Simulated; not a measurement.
# ZnSe (F-43m): Zn_Se, q = −1

Aim: the structure, spin and electronic states of Zn_Se in ZnSe (F-43m) with charge −1. The model is a cell of 54 host atoms with 1 Se taken out and 1 Zn put in.

Method: plane-wave PAW DFT, r2SCAN and PBEsol; relaxation and single points of a defect supercell at fixed charge in a uniform background.

## (1) Set-up

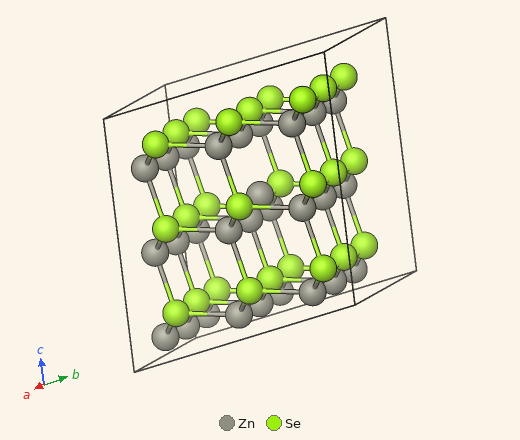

The starting structure, seen slightly off an axis (zinc grey, selenium green).

The cell holds 54 atoms: 28 Zn and 26 Se. Cell: a = 12.017 Å, b = 12.017 Å, c = 12.017 Å, α = 60.0°, β = 60.0°, γ = 60.0°. It derives from ZnSe (space group F-43m). Nearest the centre at fractional (0.417, 0.417, 0.417): Zn28 at 0.00 Å, Zn45 at 2.45 Å, Zn33 at 2.45 Å, Zn29 at 2.45 Å, Zn27 at 2.45 Å, Se46 at 4.01 Å, Se34 at 4.01 Å, Se30 at 4.01 Å. The cell carries charge −1.

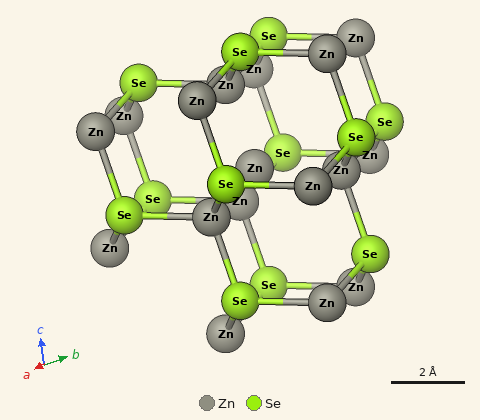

The atoms within 5 Å of the centre.

Coordinates:

```xyz
54
Lattice="0.0000 8.4973 8.4973 8.4973 0.0000 8.4973 8.4973 8.4973 0.0000" Properties=species:S:1:pos:R:3 pbc="T T T"
Zn    0.0000    0.0000    0.0000
Se    1.4162    1.4162    1.4162
Zn    2.8324    2.8324    0.0000
Se    4.2487    4.2487    1.4162
Zn    5.6649    5.6649    0.0000
Se    7.0811    7.0811    1.4162
Zn    2.8324    0.0000    2.8324
Se    4.2487    1.4162    4.2487
Zn    5.6649    2.8324    2.8324
Se    7.0811    4.2487    4.2487
Zn    8.4973    5.6649    2.8324
Se    9.9135    7.0811    4.2487
Zn    5.6649    0.0000    5.6649
Se    7.0811    1.4162    7.0811
Zn    8.4973    2.8324    5.6649
Se    9.9135    4.2487    7.0811
Zn   11.3298    5.6649    5.6649
Se   12.7460    7.0811    7.0811
Zn    0.0000    2.8324    2.8324
Se    1.4162    4.2487    4.2487
Zn    2.8324    5.6649    2.8324
Se    4.2487    7.0811    4.2487
Zn    5.6649    8.4973    2.8324
Se    7.0811    9.9135    4.2487
Zn    2.8324    2.8324    5.6649
Se    4.2487    4.2487    7.0811
Zn    5.6649    5.6649    5.6649
Zn    7.0811    7.0811    7.0811
Zn    8.4973    8.4973    5.6649
Se    9.9135    9.9135    7.0811
Zn    5.6649    2.8324    8.4973
Se    7.0811    4.2487    9.9135
Zn    8.4973    5.6649    8.4973
Se    9.9135    7.0811    9.9135
Zn   11.3298    8.4973    8.4973
Se   12.7460    9.9135    9.9135
Zn    0.0000    5.6649    5.6649
Se    1.4162    7.0811    7.0811
Zn    2.8324    8.4973    5.6649
Se    4.2487    9.9135    7.0811
Zn    5.6649   11.3298    5.6649
Se    7.0811   12.7460    7.0811
Zn    2.8324    5.6649    8.4973
Se    4.2487    7.0811    9.9135
Zn    5.6649    8.4973    8.4973
Se    7.0811    9.9135    9.9135
Zn    8.4973   11.3298    8.4973
Se    9.9135   12.7460    9.9135
Zn    5.6649    5.6649   11.3298
Se    7.0811    7.0811   12.7460
Zn    8.4973    8.4973   11.3298
Se    9.9135    9.9135   12.7460
Zn   11.3298   11.3298   11.3298
Se   12.7460   12.7460   12.7460
```

The host's dielectric constants go in as inputs: 7.48 for the electrons alone, 10.54 with the ions, computed on the host (DFPT, PBEsol, on the r2SCAN cell), and a cell off the functional's own equilibrium shifts the ionic part.

The cell's shortest repeat is 12.0 Å.

Spin is on, and the cell's moment is fixed at 1 μB.

## (2) Geometry, r2SCAN

Random displacements of about 0.05 Å break the site symmetry at the start, so that the relaxation can reach a distorted minimum if there is one. Forces are taken at one point at (¼, ¼, ¼). The cell holds 1 electron more than the neutral one, with a uniform background that keeps it neutral on the whole. The electron count is odd, so at least one spin is unpaired; this run locks the moment at 1 μB.

qm1_M1.relax/input.yaml reads:

```yaml
crystal:
  lattice:
    - [0.0, 2.8324425, 2.8324425]
    - [2.8324425, 0.0, 2.8324425]
    - [2.8324425, 2.8324425, 0.0]
  atoms:
    - { symbol: Zn, position: [0.0, 0.0, 0.0] }
    - { symbol: Se, position: [0.25, 0.25, 0.25] }
  supercell: [3, 3, 3]
  defects: [{ substitution: { at: 27, symbol: Zn } }]
total_charge: -1
basis:
  ecutwfc: 500
  xc_grid: 2
hamiltonian:
  xc: r2scan
  pseudopotentials: { kind: paw, paw: { folder: soft_1 } }
kpoints:
  mp_grid: { grid: [1, 1, 1], shift: [0.25, 0.25, 0.25] }
magnetization:
  spin_polarized: true
  initial_magnetization: 1
  spin_locking: { lock_magnetization: hard }
scf:
  occupations: { method: fixed }
  max_iter: 80
output:
  forces: true
  charged_corrections: { epsilon: 7.48, static_epsilon: 10.54 }
relax:
  f_tol: 0.02
  max_steps: 80
  random_displacement: { amplitude: 0.05, seed: 5299 }
checkpoint:
  write: "../qm1_M1.relax.run"
  compress: false
  write_wavefunctions: true
  write_every: 100000
```

On the command line:

```console
dft run input.yaml --threads 5 --pin off --max-ram 37683MiB --backend cuda --events-out ev --progress --plain --runs-dir out
```

Numbers of over 12 decimals in the logs are rounded to 6 here.

Output:

```text
[... repeated set-up lines and file paths are left out, and long positions are rounded to six places ...]
Warning: This run holds its total moment fixed (magnetization.spin_locking.lock_magnetization: hard) and mixes its density by anderson or broyden (scf.mixing.algorithm, typed or taken by auto). [...]
Engine: dft, x86_64-unknown-linux-gnu
Pseudopotentials: kind: paw
Pseudopotential: Zn, paw, valence charge 12, recommended cutoff 500 eV (meta_gga), soft_1/Zn.paw
Pseudopotential: Se, paw, valence charge 16, recommended cutoff 500 eV (meta_gga), soft_1/Se.paw
Functional definition: r2SCAN
  parameter k0 = 0.174
  parameter k1 = 0.065
  parameter a1 = 4.9479
  exchange = r2scan_x(k0 = k0, k1 = k1, a1 = a1)
  correlation = r2scan_c
device memory: the entry about to start is reckoned to put 10.0 GiB on a device that reports 78.6 GiB free
GPU FFT provider: cuFFT
GPU libraries: cuBLAS 13.8.2, cuFFT 12.4.0, cuSOLVER 12.3.4
Crystal: 54 atoms, lattice volume = 1227.092 Å³
Basis set: ecut = 500 eV, 30923 PW (Γ), exchange–correlation on 180×180×180 points (8 copies of the dense FFT grid, shifted against one another)
Bands: 453, of which v1, the nominal top of the filled ones, is band 377 counted from 1 (376 counted from 0)
Symmetry: 1 space group operations
k-points: 1
Non-local potential: Zn, projectors of the file, l = 0: 2, l = 1: 2, l = 2: 3, l = 3: 1
Non-local potential: Se, projectors of the file, l = 0: 2, l = 1: 2, l = 2: 3, l = 3: 1
PAW form: soft (Blöchl's): semilocal exchange-correlation on the pseudo side does not see the compensation charge
PAW frozen core: Zn, regenerated for the run's functional (the file was generated under x = pbe(κ = 0.804, μ = 0.219515), c = pbe(β = 0.066725))
PAW frozen core: Se, regenerated for the run's functional (the file was generated under x = pbe(κ = 0.804, μ = 0.219515), c = pbe(β = 0.066725))
PAW one-centre angular grid: Zn, 590 points (default); XC on 160 Gauss nodes
PAW one-centre angular grid: Se, 590 points (default); XC on 160 Gauss nodes
Initial density: superposition of atomic densities (chi_scale 0.1, normalization cell, long waves kept (reshape's long-wave potential 0.36 eV rms))
Starting moments: Σ|m| = 1 μB on 54 of 54 sites
Initial wavefunctions: pseudopotential atomic-orbital guess
GPU buffer pool allocated for 729000 grid points (all kernels)
GPU transforms: local potential and band sums: pruned to the plane-wave sphere, on 90×90×90
Functional: x = r2scan, c = r2scan; τ floored in thin density (d = 2e-4 eV/Å³)
SCF iter   1: F=—  HF=-235591.921697 eV  |F-HF|=—  |Δ(HF+E_count)|=         —  Δρ=3.50e-2 (↑3.44e-2 ↓3.50e-2)  dr2=5.52e1  dr2_τ=4.48e-2  dr2_m=5.76e-2  M=1.000 μB ∫|m|=1.022 μB  β_m=1.20  ethr=3.10e-3  ⟨swp⟩=5.0  Hψ=3030  notcnv=0  defer=146
preconditioner: auto → Resta (q_TF=auto, 2.515 Å⁻¹)  ε∞=4.4  [insulator: Δε(μ)=0.083 eV  Ē_g=12.721 eV  n_scr=330 (ndim 8)  ℏωp=23.5 eV  f_vac=0.056  ε∞_Penn≈4.4]
spin=Collinear: Resta preconditioning applied to the charge; magnetization (m = ρ↑ − ρ↓) channel mixes plain (no charge-response kernel on spin).
SCF iter   2: F=—  HF=-235583.288699 eV  |F-HF|=—  |Δ(HF+E_count)|=    8.63e0  Δρ=1.87e-2 (↑1.87e-2 ↓1.86e-2)  dr2=1.72e1  dr2_τ=1.58e-2  dr2_m=5.15e-3  M=1.000 μB ∫|m|=1.199 μB  β_m=1.20  ethr=3.10e-3  ⟨swp⟩=3.0  Hψ=1456  notcnv=0  defer=147  κ⁻¹=1.0e0(r=1)
SCF iter   3: F=—  HF=-235580.155049 eV  |F-HF|=—  |Δ(HF+E_count)|=    3.13e0  Δρ=6.69e-3 (↑6.69e-3 ↓6.50e-3)  dr2=1.92e0  dr2_τ=3.18e-3  dr2_m=5.15e-3  M=1.000 μB ∫|m|=1.519 μB  β_m=1.20  ethr=2.29e-3  ⟨swp⟩=3.0  Hψ=1320  notcnv=0  defer=145  κ⁻¹=1.2e-2(r=2)
SCF iter   4: F=—  HF=-235579.937914 eV  |F-HF|=—  |Δ(HF+E_count)|=   2.17e-1  Δρ=2.52e-3 (↑2.30e-3 ↓2.52e-3)  dr2=3.77e-1  dr2_τ=5.76e-4  dr2_m=6.18e-3  M=1.000 μB ∫|m|=1.922 μB  β_m=1.20  ethr=2.55e-4  ⟨swp⟩=3.0  Hψ=1461  notcnv=0  defer=147  κ⁻¹=4.9e-3(r=3)
SCF iter   5: F=—  HF=-235580.002740 eV  |F-HF|=—  |Δ(HF+E_count)|=   6.48e-2  Δρ=1.83e-3 (↑1.79e-3 ↓1.83e-3)  dr2=2.18e-1  dr2_τ=3.00e-4  dr2_m=9.02e-4  M=1.000 μB ∫|m|=2.089 μB  β_m=1.20  ethr=5.01e-5  ⟨swp⟩=3.0  Hψ=960  notcnv=0  defer=149  κ⁻¹=1.8e-3(r=4)
SCF iter   6: F=—  HF=-235580.036718 eV  |F-HF|=—  |Δ(HF+E_count)|=   3.40e-2  Δρ=1.02e-3 (↑9.98e-4 ↓1.02e-3)  dr2=6.05e-2  dr2_τ=1.09e-4  dr2_m=7.84e-4  M=1.000 μB ∫|m|=2.262 μB  β_m=1.20  ethr=2.89e-5  ⟨swp⟩=3.5  Hψ=1260  notcnv=0  defer=149  κ⁻¹=4.3e-4(r=5)
SCF iter   7: F=—  HF=-235580.039791 eV  |F-HF|=—  |Δ(HF+E_count)|=   3.07e-3  Δρ=5.39e-4 (↑4.57e-4 ↓5.39e-4)  dr2=1.13e-2  dr2_τ=2.80e-5  dr2_m=2.79e-4  M=1.000 μB ∫|m|=2.150 μB  β_m=1.20  ethr=8.04e-6  ⟨swp⟩=3.0  Hψ=1229  notcnv=0  defer=149  κ⁻¹=1.4e-4(r=6)
SCF iter   8: F=—  HF=-235580.041745 eV  |F-HF|=—  |Δ(HF+E_count)|=   1.95e-3  Δρ=3.02e-4 (↑3.02e-4 ↓3.01e-4)  dr2=4.44e-3  dr2_τ=1.00e-5  dr2_m=2.39e-5  M=1.000 μB ∫|m|=2.115 μB  β_m=1.20  ethr=1.50e-6  ⟨swp⟩=3.0  Hψ=1013  notcnv=0  defer=149  κ⁻¹=3.6e-5(r=7)
SCF iter   9: F=—  HF=-235580.042955 eV  |F-HF|=—  |Δ(HF+E_count)|=   1.21e-3  Δρ=1.43e-4 (↑1.43e-4 ↓1.40e-4)  dr2=7.57e-4  dr2_τ=2.45e-6  dr2_m=2.37e-5  M=1.000 μB ∫|m|=2.110 μB  β_m=1.20  ethr=5.89e-7  ⟨swp⟩=3.0  Hψ=1221  notcnv=0  defer=149  κ⁻¹=1.3e-5(r=8)
SCF iter  10: F=—  HF=-235580.043599 eV  |F-HF|=—  |Δ(HF+E_count)|=   6.44e-4  Δρ=1.01e-4 (↑1.00e-4 ↓1.01e-4)  dr2=4.10e-4  dr2_τ=8.51e-7  dr2_m=3.61e-6  M=1.000 μB ∫|m|=2.115 μB  β_m=1.20  ethr=1.00e-7  ⟨swp⟩=2.5  Hψ=1206  notcnv=0  defer=149  κ⁻¹=7.2e-6(r=8)
SCF iter  11: F=—  HF=-235580.043762 eV  |F-HF|=—  |Δ(HF+E_count)|=   1.64e-4  Δρ=5.77e-5 (↑5.31e-5 ↓5.77e-5)  dr2=1.35e-4  dr2_τ=2.35e-7  dr2_m=6.42e-7  M=1.000 μB ∫|m|=2.120 μB  β_m=1.20  ethr=5.44e-8  ⟨swp⟩=2.5  Hψ=1119  notcnv=0  defer=149  κ⁻¹=1.2e-5(r=8)
SCF iter  12: F=—  HF=-235580.043725 eV  |F-HF|=—  |Δ(HF+E_count)|=   3.73e-5  Δρ=2.05e-5 (↑2.05e-5 ↓1.90e-5)  dr2=2.37e-5  dr2_τ=4.55e-8  dr2_m=2.20e-7  M=1.000 μB ∫|m|=2.122 μB  β_m=1.20  ethr=1.79e-8  ⟨swp⟩=3.0  Hψ=1125  notcnv=0  defer=149  κ⁻¹=4.2e-5(r=8)
SCF iter  13: F=—  HF=-235580.043729 eV  |F-HF|=—  |Δ(HF+E_count)|=   3.78e-6  Δρ=1.11e-5 (↑1.11e-5 ↓1.07e-5)  dr2=3.67e-6  dr2_τ=1.52e-8  dr2_m=1.12e-7  M=1.000 μB ∫|m|=2.120 μB  β_m=1.20  ethr=1.33e-9  ⟨swp⟩=4.0  Hψ=2739  notcnv=0  κ⁻¹=2.2e-5(r=8)
SCF iter  14: F=-235580.043734 eV  HF=-235580.043732 eV  |F-HF|=2.18e-6  |Δ(HF+E_count)|=   3.12e-6  Δρ=7.73e-6 (↑7.55e-6 ↓7.73e-6)  dr2=1.34e-6  dr2_τ=4.09e-9  dr2_m=1.14e-8  M=1.000 μB ∫|m|=2.120 μB  ethr=4.87e-10  ⟨swp⟩=3.5  Hψ=2109  notcnv=0
SCF 1 converged in 14 iterations: F = -235580.043734 eV  dr2 = 1.34e-6
[...]
relax step   9: F+E_penalty+E_count = -235581.08710972 eV  Δ(F+E_penalty+E_count) = -5.676e-2 eV  max|allowed force component| = 1.777e-1 eV/Å  Δτ_max = 0.1948 Å  (7 SCF iters, dr2 threshold 1.00e-4 eV, accepted)
relax step  10: F+E_penalty+E_count = -235581.08054814 eV  Δ(F+E_penalty+E_count) = +6.562e-3 eV  max|allowed force component| = 1.918e-1 eV/Å  Δτ_max = 0.2000 Å  (10 SCF iters, dr2 threshold 9.78e-6 eV, rejected (line search))
relax step  11: F+E_penalty+E_count = -235581.10894936 eV  Δ(F+E_penalty+E_count) = -2.184e-2 eV  max|allowed force component| = 3.787e-2 eV/Å  Δτ_max = 0.0957 Å  (12 SCF iters, accepted)
relax step  12: F+E_penalty+E_count = -235581.11443778 eV  Δ(F+E_penalty+E_count) = -5.488e-3 eV  max|allowed force component| = 3.010e-2 eV/Å  Δτ_max = 0.1000 Å  (12 SCF iters, accepted)
relax step  13: F+E_penalty+E_count = -235581.11523738 eV  Δ(F+E_penalty+E_count) = -7.996e-4 eV  max|allowed force component| = 2.627e-2 eV/Å  Δτ_max = 0.0855 Å  (11 SCF iters, accepted)
relax step  14: F+E_penalty+E_count = -235581.11640439 eV  Δ(F+E_penalty+E_count) = -1.167e-3 eV  max|allowed force component| = 2.436e-2 eV/Å  Δτ_max = 0.0404 Å  (9 SCF iters, dr2 threshold 4.36e-7 eV, accepted)
relax step  15: F+E_penalty+E_count = -235581.11650449 eV  Δ(F+E_penalty+E_count) = -1.001e-4 eV  max|allowed force component| = 1.925e-2 eV/Å  Δτ_max = 0.0130 Å  (8 SCF iters, dr2 threshold 4.52e-7 eV, accepted)
iter 1 solved again at ethr=1.09e-11 eV; its pass at ethr=3.10e-3 eV (dr2=8.18e-8 eV) is discarded
SCF iter   1: F=—  HF=-235581.116504 eV  |F-HF|=—  |Δ(HF+E_count)|=         —  Δρ=1.56e-6 (↑1.39e-6 ↓1.56e-6)  dr2=8.15e-8  dr2_τ=2.19e-10  dr2_m=7.27e-10  M=1.000 μB ∫|m|=1.136 μB  β_m=1.20  ethr=1.09e-11  ⟨swp⟩=2.0  Hψ=2853  notcnv=0  defer=144
SCF iter   2: F=-235581.116505 eV  HF=-235581.116504 eV  |F-HF|=3.47e-8  |Δ(HF+E_count)|=   3.36e-8  Δρ=1.17e-6 (↑1.17e-6 ↓1.14e-6)  dr2=5.26e-8  dr2_τ=9.86e-11  dr2_m=5.07e-11  M=1.000 μB ∫|m|=1.136 μB  ethr=1.08e-11  ⟨swp⟩=3.0  Hψ=2193  notcnv=0
SCF 16 converged in 2 iterations: F = -235581.116505 eV  dr2 = 5.26e-8
relax step  16: F+E_penalty+E_count = -235581.11650450 eV  Δ(F+E_penalty+E_count) = -1.077e-8 eV  max|allowed force component| = 1.931e-2 eV/Å  Δτ_max = 0.0000 Å  (2 SCF iters, accepted)
NSCF: frozen V_eff on 1 k-points
the band table was solved once a step of the walk had ended and its energy, with any forces and stress, was formed, with the checks that follow a solve (3946 applications of the Hamiltonian). They found nothing against the state; [...]
iter 1 solved again at ethr=7.02e-12 eV; its pass at ethr=3.10e-3 eV (dr2=5.28e-8 eV) is discarded
SCF iter   1: F=—  HF=-235581.116504 eV  |F-HF|=—  |Δ(HF+E_count)|=         —  Δρ=1.17e-6 (↑1.17e-6 ↓1.14e-6)  dr2=5.25e-8  dr2_τ=9.88e-11  dr2_m=5.12e-11  M=1.000 μB ∫|m|=1.136 μB  β_m=1.20  ethr=7.02e-12  ⟨swp⟩=2.0  Hψ=3005  notcnv=0
SCF iter   2: F=-235581.116505 eV  HF=-235581.116504 eV  |F-HF|=2.06e-8  |Δ(HF+E_count)|=   1.86e-8  Δρ=9.16e-7 (↑9.09e-7 ↓9.16e-7)  dr2=3.46e-8  dr2_τ=6.26e-11  dr2_m=5.14e-12  M=1.000 μB ∫|m|=1.136 μB  ethr=6.98e-12  ⟨swp⟩=2.5  Hψ=1668  notcnv=0
SCF 17 converged in 2 iterations: F = -235581.116505 eV  dr2 = 3.46e-8
NSCF: frozen V_eff on 1 k-points
the band table was solved once a step of the walk had ended and its energy, with any forces and stress, was formed, with the checks that follow a solve (3169 applications of the Hamiltonian). They found nothing against the state; [...]
SCF converged after 2 iterations
Stability not checked: this state was not tested for a lower state beside it, because the mixer in use, unlike msr1, does not test its closes by its own steps (another_mixer; see scf.mixing.algorithm and scf.lower_state_search)
Magnetization: 1.0000 μB (377.0000 up, 376.0000 down)
Absolute magnetization: 1.1565 μB (∫|ρ↑−ρ↓|, with the PAW one-centre terms)
Spin contamination: 0.0062 ħ² per cell (⟨S²⟩ above its minimum at these occupations)
Per-site moments (μB) at R_I (Å): [(0.000138236, 1.007688), (-0.000152269, 1.007688), (-0.000230326, 1.013246), [... 51 left out ...]
Free energy (F): -235581.116505 eV
Harris-Foulkes:  -235581.116504 eV  (|F-HF|=2.06e-8)
Internal energy: -235581.116505 eV  (E = F + TS)
E sigma→0 (E₀):  -235581.116505 eV
Fermi energy:    7.705831 (↑ 7.705831, ↓ 7.223559) eV
--- Per-component energies (eV) ---
  E_band       = -10557.706181
  E_kinetic    = 6999.628091
  E_local      = -130479.086405  (includes V_loc(G=0)·N_el)
  E_nonlocal   = 13932.677456
  E_hartree    = 60091.271689
  E_xc         = -4065.231616
  E_vxc        = -3973.207026  (∫ρ·V_xc dr)
  E_paw        = -109342.093877  (= ΣΔE_a)
  E_vpaw       = -17419.169289  (= ΣTr[D̂ρ^β])
  E_aug_tail   = 0.001918  (compensation charges beyond the density's cutoff)
  E_vtau       = 198.904731  (kinetic-family band-sum trace: ∫τ·v_τ [+ j·A + Jᵃ·Aᵃ] dr)
  E_ewald      = -72667.286728
  E_core_change = -50.997032  (= ΣΔE_core)
  E_smearing   = -0.000000  (= −TS)
  E_closure    = 0.000000  (closes the sum)
  E_deformation_potential = -12.183615  (in the stress; not in F)
  Σ components = -235581.116505   (vs F -235581.116505, Δ=0.00e0)
--- Forces (eV/Å), atoms counted from 1 ---
  atom   1  Zn     0.00069426     0.00115726    -0.00071530
  atom   2  Se     0.00071062     0.00868836    -0.00552362
  [... 23 atoms left out ...]
  atom  26  Se    -0.00085741     0.00032796     0.00189803
  atom  27  Zn    -0.00209209    -0.00258360     0.00100209
  atom  28  Zn    -0.00117115    -0.00064073    -0.00062366
  atom  29  Zn     0.00144528     0.00349405    -0.00063891
  atom  30  Se    -0.00128916     0.00254293     0.00171792
  [... 1 atom left out ...]
  atom  32  Se     0.00308843    -0.00495081    -0.00863900
  atom  33  Zn    -0.00417112     0.00358269     0.00507251
  atom  34  Se     0.00941929    -0.00102955    -0.00391544
  [... 10 atoms left out ...]
  atom  45  Zn    -0.00273714     0.00496654    -0.00509787
  atom  46  Se     0.00009509     0.00506191    -0.00261099
  [... 8 atoms left out ...]
  max |Σ_I F_I| component: 1.76e-4 eV/Å
--- Charged-cell corrections in eV (Makov–Payne, q = -1.000 e, ε = 10.540) ---
  F (periodic)     = -235581.116505  (uncorrected; the corrections below are reported, never added to it)
  E_corr1          = +0.184287  (monopole, q²α_M/2εL)
  F Makov-Payne    = -235580.932217  (F + E_corr1; no measured alignment; for a localised charge, not one spread in a band: unchecked)
  no potential alignment in this run, which stands beside a crystal: run the host's input off dft write-host-input, and read the two finished runs by dft place-levels (neither reads a slab, a wire or a sheet, whose cell leaves a vacuum)
--- Band table (eV) ---
  k-point 0 ↑: bands = ["-41.4262", "-41.4211", "-41.4182", "-41.4172", [... 445 left out ...] "14.2477", "14.2930", "14.3553", "14.3943"]
  k-point 0 ↓: bands = ["-41.4261", "-41.4210", "-41.4182", "-41.4172", [... 445 left out ...] "14.2573", "14.3027", "14.3701", "14.4059"]
--- Relaxed structure (16 steps of the walk, 15 accepted, 0 SCFs on fresh bases) ---
  F+E_penalty+E_count = -235581.11650450 eV   max|allowed force component| = 1.931e-2 eV/Å
  atoms:
    - { symbol: Zn, position: [-0.002321, -0.001230, 0.002482] }
    - { symbol: Se, position: [0.078270, 0.080409, 0.089192] }
    [... 23 atoms left out ...]
    - { symbol: Se, position: [0.412888, 0.410835, 0.087906] }
    - { symbol: Zn, position: [0.325330, 0.324845, 0.344802] }
    - { symbol: Zn, position: [0.411715, 0.390457, 0.429045] }
    - { symbol: Zn, position: [0.325672, 0.326001, 0.671130] }
    - { symbol: Se, position: [0.413654, 0.411937, 0.750542] }
    [... 1 atom left out ...]
    - { symbol: Se, position: [0.421369, 0.743901, 0.081684] }
    - { symbol: Zn, position: [0.445634, 0.611215, 0.308868] }
    - { symbol: Se, position: [0.422347, 0.747481, 0.419149] }
    [... 10 atoms left out ...]
    - { symbol: Zn, position: [0.649060, 0.390418, 0.316030] }
    - { symbol: Se, position: [0.755766, 0.423528, 0.418515] }
    [... 8 atoms left out ...]
```

Elapsed: 34 s, on 1 × NVIDIA H100 80GB HBM3 with 5 threads of AMD EPYC 7R13 (Zen 3), shared host; peak memory 3.3 GiB; 63 s of CPU time.

(Continued in part 2 of 2.)

[Logs are printed without paths, hosts, clocks, repeated set-up lines and the standing remarks that a program may print on its own settings, such as how far it seeks lower states.]

[Hosts, paths, dates, database ids (printed as entryN), source tags and the programs' standing remarks are cut or masked in the printed files.]

[A defect's name tells the site on which it was built; relaxed atoms can leave that site.]

[For some hosts the program warned that the k-mesh of the response run may be too coarse for force constants and the static dielectric constant; such warnings are not shown here.]
